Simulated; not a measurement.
# Phonon branches of BN

BN (space group P6₃mc, No. 186), a = 2.541 Å and c = 4.203 Å. The phonons were computed with PBE+D3(BJ) by density-functional perturbation theory on 6 × 6 × 4 wavevectors, at the computed lattice constants. The density of states beside it is slightly smoothed.

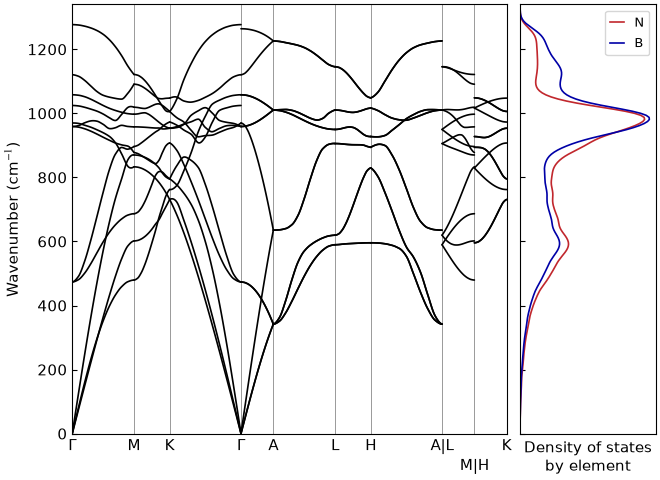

On the lines shown the spectrum ends at 1277 cm⁻¹, at Γ. The density of states peaks near 981 cm⁻¹; half of all modes lie below 919 cm⁻¹. With these modes the heat capacity at 300 K is 33 % of the Dulong–Petit value. The zero-point energy comes to 157 meV per atom. Close to Γ the long-range electric field of the longitudinal optical vibrations matters: towards M the highest mode starts at 1277 cm⁻¹, while without that field no zone-centre mode would lie above 1121 cm⁻¹. The splitting depends on the direction from which Γ is reached, so some branches jump there.

Measured cost: 7 min on 4 threads of Intel Xeon Platinum 8375C at 2.90GHz (Ice Lake), shared host (DFPT phonons, PBE+D3(BJ), BN, 4 atoms, k-mesh 12×12×8, cutoff 420 eV, q-mesh 6×6×4).
